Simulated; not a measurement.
**CH3Se2 radical: a spread of methods and bases**

How do the results and run time of CH3Se2 radical respond when the settings are drawn wide?

Computed with an electronic-structure code, Gaussian basis. Level: the settings change from run to run.

## Step 1: The relaxed structure

The structure was relaxed beforehand with PBE0-D4 in a triple-zeta def2 set.

6 atoms, charge 0, spin multiplicity 2.

Atoms are counted from 1 here; the program's logs count them from 0.

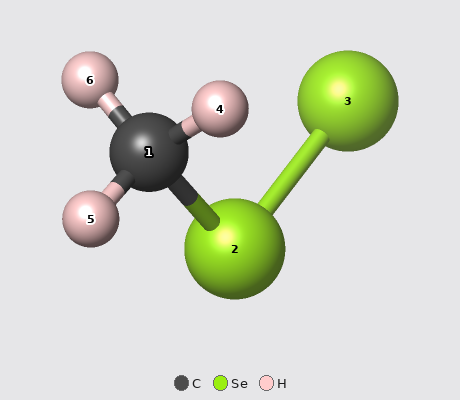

The structure; carbon dark grey, selenium green, hydrogen pink; atoms are numbered from 1 in the order of the file.

## Step 2: B3LYP5/def2-SVPD

This run has charge +1, multiplicity 1, atoms shaken by 0.03 Å.

Input file in.yaml:

```yaml
crystal:
  periodic: [false, false, false]
  atoms:
    - {symbol: C, position_ang: [-0.375721, 0.392527, -0.304179]}
    - {symbol: Se, position_ang: [0.019233, -0.606660, 1.320713]}
    - {symbol: Se, position_ang: [1.901769, -1.634665, 0.833402]}
    - {symbol: H, position_ang: [0.398596, 1.136267, -0.515340]}
    - {symbol: H, position_ang: [-1.329953, 0.915436, -0.195950]}
    - {symbol: H, position_ang: [-0.487649, -0.303135, -1.138884]}
basis:
  gaussian: {orbitals: def2-SVPD}
total_charge: 1
hamiltonian: {xc: {name: B3LYP5}}
```

Run with:

```
dft run in.yaml --threads 4 --pin off --events-out ev --progress --plain --max-ram 10444MiB
```

Standard output:

```text
Functional definition: B3LYP5
  name "B3LYP5"
  cite "Stephens, Devlin, Chabalowski & Frisch, J. Phys. Chem. 98, 11623 (1994) doi:10.1021/j100096a001"
  cite "Becke, Phys. Rev. A 38, 3098 (1988) doi:10.1103/PhysRevA.38.3098"
  cite "Lee, Yang & Parr, Phys. Rev. B 37, 785 (1988) doi:10.1103/PhysRevB.37.785"
  cite "Vosko, Wilk & Nusair, Can. J. Phys. 58, 1200 (1980) doi:10.1139/p80-159"
  parameter a0 = 0.2
  parameter ax = 0.72
  parameter ac = 0.81
  exchange = (1 - a0 - ax)*slater_x + ax*b88_x + a0*exact_x
  correlation = (1 - ac)*vwn5_c + ac*lyp_c
1221 factors; integrals over basis functions are off by at most 1.1e-3 eV
mean field evaluation 1: about -131744.3986 eV, gradient 6.2e1 eV
mean field evaluation 2: about -131699.1076 eV, gradient 1.1e2 eV
mean field evaluation 4: about -131751.0658 eV, gradient 3.0e1 eV
mean field evaluation 8: about -131753.8993 eV, gradient 1.9e-1 eV
mean field evaluation 16: about -131753.9106 eV, gradient 8.2e-5 eV
mean field -131753.91061956 eV, -4841.8669092608 hartree, gradient 8.2e-5 eV, S^2 0.000000; 0 other end points of the search recorded, 0 dependent functions left out
reference -131753.91088756 eV, -4841.8669191094 hartree; 38, 38 occupied and 88, 88 virtual orbitals, 1221 factors
Total energy: -131753.91088756 eV, -4841.8669191094 hartree
```

Wall time 1 s (4 threads of Intel Xeon Platinum 8488C, shared host); peak memory 0.32 GiB.

## Step 3: PBE/cc-pVDZ

Set apart from the defaults: coordinates scaled by 1.05.

Input file in.yaml:

```yaml
crystal:
  periodic: [false, false, false]
  atoms:
    - {symbol: C, position_ang: [-0.412506, 0.434753, -0.345533]}
    - {symbol: Se, position_ang: [-0.053208, -0.649031, 1.354170]}
    - {symbol: Se, position_ang: [1.959257, -1.737941, 0.865436]}
    - {symbol: H, position_ang: [0.448709, 1.167223, -0.507225]}
    - {symbol: H, position_ang: [-1.395535, 1.000032, -0.185247]}
    - {symbol: H, position_ang: [-0.502512, -0.282131, -1.230006]}
basis:
  gaussian: {orbitals: cc-pVDZ}
magnetization: {spin_polarized: true, initial_magnetization: 1}
hamiltonian: {xc: {name: PBE}}
output: {forces: true}
```

Same command.

Standard output:

```text
Functional definition: PBE
  name "PBE"
  cite "Perdew, Burke & Ernzerhof, Phys. Rev. Lett. 77, 3865 (1996) doi:10.1103/PhysRevLett.77.3865"
  parent pbe
  parameter kappa = 0.804
  parameter beta = 0.06672455060314922
  exchange = pbe_x(kappa = kappa, mu = beta*pi^2/3)
  correlation = pbe_c(beta = beta)
1122 factors; their error is unknown
mean field evaluation 1: about -131756.9041 eV, gradient 3.3e1 eV
mean field evaluation 2: about -131743.2501 eV, gradient 5.4e1 eV
mean field evaluation 4: about -131761.7710 eV, gradient 1.0e1 eV
mean field evaluation 8: about -131762.5932 eV, gradient 2.6e-1 eV
mean field evaluation 16: about -131762.5643 eV, gradient 1.7e-4 eV
mean field -131762.56434461 eV, -4842.1849277904 hartree, gradient 1.2e-5 eV, S^2 0.751307; 3 other end points of the search recorded, 0 dependent functions left out
the calculation of the forces begins
reference -131762.56437411 eV, -4842.1849288747 hartree; 39, 38 occupied and 44, 45 virtual orbitals, 1122 factors
Total energy: -131762.56437411 eV, -4842.1849288747 hartree
Atom 0 at    -0.412506     0.434753    -0.345533 Å, force    -0.052399     0.167448    -0.267321 eV/Å
Atom 1 at    -0.053208    -0.649031     1.354170 Å, force     0.754402    -0.038150    -0.927074 eV/Å
Atom 2 at     1.959257    -1.737941     0.865436 Å, force    -0.923294     0.505339     0.212994 eV/Å
Atom 3 at     0.448709     1.167223    -0.507225 Å, force    -0.800695    -0.722340     0.196623 eV/Å
Atom 4 at    -1.395535     1.000032    -0.185247 Å, force     0.924225    -0.559280    -0.094671 eV/Å
Atom 5 at    -0.502512    -0.282131    -1.230006 Å, force     0.097761     0.646983     0.879449 eV/Å
Dipole moment:    -0.315757     0.302660    -0.188153 e Å
```

Wall time 0.75 s (4 threads of Intel Xeon Platinum 8488C, shared host).

Largest force 1.196 eV/Å, dipole 2.29 D, ⟨S²⟩ 0.751.

## Step 4: CAM-B3LYP/cc-pVTZ-DK

Options: multiplicity 4, atoms shaken by 0.03 Å, D3(BJ) dispersion.

Input file in.yaml:

```yaml
crystal:
  periodic: [false, false, false]
  atoms:
    - {symbol: C, position_ang: [-0.425006, 0.404411, -0.306869]}
    - {symbol: Se, position_ang: [-0.078299, -0.608609, 1.299421]}
    - {symbol: Se, position_ang: [1.834429, -1.597933, 0.796761]}
    - {symbol: H, position_ang: [0.420792, 1.113771, -0.441546]}
    - {symbol: H, position_ang: [-1.269948, 0.969022, -0.185808]}
    - {symbol: H, position_ang: [-0.519957, -0.300575, -1.192221]}
basis:
  gaussian: {orbitals: cc-pVTZ-DK}
magnetization: {spin_polarized: true, initial_magnetization: 3}
hamiltonian: {xc: {name: CAM-B3LYP}, dispersion: d3bj}
output: {forces: true}
```

Launched as before.

Standard output:

```text
Functional definition: CAM-B3LYP
  name "CAM-B3LYP"
  cite "Yanai, Tew & Handy, Chem. Phys. Lett. 393, 51 (2004) doi:10.1016/j.cplett.2004.06.011"
  cite "Iikura, Tsuneda, Yanai & Hirao, J. Chem. Phys. 115, 3540 (2001) doi:10.1063/1.1383587"
  cite "Becke, Phys. Rev. A 38, 3098 (1988) doi:10.1103/PhysRevA.38.3098"
  cite "Lee, Yang & Parr, Phys. Rev. B 37, 785 (1988) doi:10.1103/PhysRevB.37.785"
  cite "Vosko, Wilk & Nusair, Can. J. Phys. 58, 1200 (1980) doi:10.1139/p80-159"
  parameter alpha = 0.19
  parameter beta = 0.46
  parameter omega = 0.33/bohr
  parameter ac = 0.81
  # Exact exchange under (alpha + beta erf(omega r))/r, Becke's under what is left of 1/r.
  exchange = (1 - alpha - beta)*b88_x + beta*b88_x_sr(omega) + alpha*exact_x + beta*exact_x_lr(omega)
  correlation = (1 - ac)*vwn5_c + ac*lyp_c
1165 factors; their error is unknown
227 factors; integrals over basis functions are off by at most 3.9e-5 eV
mean field evaluation 1: about -133328.2317 eV, gradient 2.7e1 eV
mean field evaluation 2: about -133327.5006 eV, gradient 2.8e1 eV
mean field evaluation 4: about -133331.6048 eV, gradient 1.6e0 eV
mean field evaluation 8: about -133331.6457 eV, gradient 1.7e-1 eV
mean field evaluation 16: about -133332.1385 eV, gradient 1.8e-3 eV
mean field -133332.13852470 eV, -4899.8657150133 hartree, gradient 1.6e-5 eV, S^2 3.759338; 2 other end points of the search recorded, 0 dependent functions left out
the calculation of the forces begins
reference -133332.13863079 eV, -4899.8657189121 hartree; 40, 37 occupied and 118, 121 virtual orbitals, 1165 factors
Total energy: -133332.26326330 eV, -4899.8702990721 hartree
Relativity: scalar
Atom 0 at    -0.425006     0.404411    -0.306869 Å, force     2.526682    -1.176693    -1.719378 eV/Å
Atom 1 at    -0.078299    -0.608609     1.299421 Å, force    -5.676149     2.624584     1.954165 eV/Å
Atom 2 at     1.834429    -1.597933     0.796761 Å, force     5.596999    -2.859243    -1.548883 eV/Å
Atom 3 at     0.420792     1.113771    -0.441546 Å, force    -0.455562    -0.665749    -0.126559 eV/Å
Atom 4 at    -1.269948     0.969022    -0.185808 Å, force    -2.174846     1.101970     0.317944 eV/Å
Atom 5 at    -0.519957    -0.300575    -1.192221 Å, force     0.182876     0.975130     1.122711 eV/Å
Dipole moment:    -0.180511     0.247134    -0.247875 e Å
```

Run time: 3.5 s. Hardware: 4 threads of Intel Xeon Platinum 8488C, shared host; peak memory 0.7 GiB.

Largest force 6.552 eV/Å, dipole 1.89 D, ⟨S²⟩ 3.759.

## Step 5: r2SCAN/def2-SVPD

Options: restricted open-shell orbitals, atoms shaken by 0.03 Å, D3(BJ) dispersion.

Input file in.yaml:

```yaml
crystal:
  periodic: [false, false, false]
  atoms:
    - {symbol: C, position_ang: [-0.414073, 0.423563, -0.344491]}
    - {symbol: Se, position_ang: [-0.070380, -0.670935, 1.328393]}
    - {symbol: Se, position_ang: [1.898024, -1.691277, 0.853128]}
    - {symbol: H, position_ang: [0.393894, 1.123190, -0.444391]}
    - {symbol: H, position_ang: [-1.266839, 0.942955, -0.194353]}
    - {symbol: H, position_ang: [-0.518411, -0.274675, -1.118128]}
basis:
  gaussian: {orbitals: def2-SVPD}
magnetization: {spin_polarized: false, initial_magnetization: 1}
hamiltonian: {xc: {name: r2SCAN}, dispersion: d3bj}
output: {forces: true}
```

Launched as before.

Standard output:

```text
Warning: the engine holds no damping parameters fitted to this dispersion correction and functional, so the run takes those fitted to r2scan beside the three-body term, which d3bj leaves out (hamiltonian.dispersion, under Limitations)
Functional definition: r2SCAN
  name "r2SCAN"
  cite "Furness, Kaplan, Ning, Perdew & Sun, J. Phys. Chem. Lett. 11, 8208 (2020) doi:10.1021/acs.jpclett.0c02405"
  cite "Furness, Kaplan, Ning, Perdew & Sun, J. Phys. Chem. Lett. 11, 9248 (2020) doi:10.1021/acs.jpclett.0c03077"
  parent r2scan
  parameter k0 = 0.174
  parameter k1 = 0.065
  parameter a1 = 4.9479
  exchange = r2scan_x(k0 = k0, k1 = k1, a1 = a1)
  correlation = r2scan_c
1263 factors; their error is unknown
mean field evaluation 1: about -131761.7592 eV, gradient 4.8e1 eV
mean field evaluation 2: about -131752.4579 eV, gradient 7.0e1 eV
mean field evaluation 4: about -131767.0599 eV, gradient 1.1e1 eV
mean field evaluation 8: about -131767.4978 eV, gradient 2.3e-1 eV
mean field evaluation 16: about -131767.4728 eV, gradient 8.6e-5 eV
mean field evaluation 32: about -131766.4706 eV, gradient 2.7e-1 eV
mean field -131767.47280316 eV, -4842.3653103152 hartree, gradient 4.9e-6 eV, S^2 0.750000; 4 other end points of the search recorded, 0 dependent functions left out
the calculation of the forces begins
reference -131767.47284039 eV, -4842.3653116833 hartree; 39, 38 occupied and 87, 88 virtual orbitals, 1263 factors
Total energy: -131767.50894182 eV, -4842.3666383866 hartree
Atom 0 at    -0.414073     0.423563    -0.344491 Å, force     2.710948    -1.471200     1.683466 eV/Å
Atom 1 at    -0.070380    -0.670935     1.328393 Å, force     0.217860     0.259176    -0.620317 eV/Å
Atom 2 at     1.898024    -1.691277     0.853128 Å, force    -0.363522     0.191010     0.076210 eV/Å
Atom 3 at     0.393894     1.123190    -0.444391 Å, force     0.773744     0.253514    -0.289076 eV/Å
Atom 4 at    -1.266839     0.942955    -0.194353 Å, force    -3.374581     1.818931     0.668757 eV/Å
Atom 5 at    -0.518411    -0.274675    -1.118128 Å, force     0.035550    -1.051430    -1.519040 eV/Å
Dipole moment:    -0.342068     0.334249    -0.211778 e Å
```

Wall time 3 s (4 threads of Intel Xeon Platinum 8488C, shared host); peak memory 0.35 GiB.

Largest force 3.891 eV/Å, dipole 2.51 D.

## Step 6: r2SCAN50/6-31G

This run has restricted open-shell orbitals, atoms shaken by 0.08 Å, D4 dispersion.

Input file in.yaml:

```yaml
crystal:
  periodic: [false, false, false]
  atoms:
    - {symbol: C, position_ang: [-0.303387, 0.322798, -0.246499]}
    - {symbol: Se, position_ang: [-0.055023, -0.553623, 1.148448]}
    - {symbol: Se, position_ang: [1.898538, -1.623273, 0.887524]}
    - {symbol: H, position_ang: [0.218387, 1.255258, -0.581757]}
    - {symbol: H, position_ang: [-1.240493, 0.874604, -0.168269]}
    - {symbol: H, position_ang: [-0.471538, -0.214147, -1.305434]}
basis:
  gaussian: {orbitals: 6-31G}
magnetization: {spin_polarized: false, initial_magnetization: 1}
hamiltonian: {xc: {name: r2SCAN50}, dispersion: d4}
```

The command is unchanged.

Standard output:

```text
Functional definition: r2SCAN50
  name "r2SCAN50"
  cite "Bursch, Neugebauer, Ehlert & Grimme, J. Chem. Phys. 156, 134105 (2022) doi:10.1063/5.0086040"
  cite "Furness, Kaplan, Ning, Perdew & Sun, J. Phys. Chem. Lett. 11, 8208 (2020) doi:10.1021/acs.jpclett.0c02405"
  cite "Furness, Kaplan, Ning, Perdew & Sun, J. Phys. Chem. Lett. 11, 9248 (2020) doi:10.1021/acs.jpclett.0c03077"
  parent r2scan
  parameter a = 0.5
  parameter k0 = 0.174
  parameter k1 = 0.065
  parameter a1 = 4.9479
  exchange = (1 - a)*r2scan_x(k0 = k0, k1 = k1, a1 = a1) + a*exact_x
  correlation = r2scan_c
728 factors; integrals over basis functions are off by at most 5.9e-4 eV
mean field evaluation 1: about -131759.0962 eV, gradient 2.3e1 eV
mean field evaluation 2: about -131759.1608 eV, gradient 2.3e1 eV
mean field evaluation 4: about -131760.6767 eV, gradient 4.4e0 eV
mean field evaluation 8: about -131760.7450 eV, gradient 4.3e-1 eV
mean field evaluation 16: about -131760.7503 eV, gradient 6.1e-4 eV
mean field -131760.75031902 eV, -4842.1182635797 hartree, gradient 4.6e-5 eV, S^2 0.750000; 2 other end points of the search recorded, 0 dependent functions left out
reference -131760.75032424 eV, -4842.1182637715 hartree; 39, 38 occupied and 34, 35 virtual orbitals, 728 factors
Total energy: -131760.79153399 eV, -4842.1197782020 hartree
```

Run time: 1.6 s. Hardware: 4 threads of Intel Xeon Platinum 8488C, shared host; peak memory 0.26 GiB.

(Continued in part 2 of 2.)
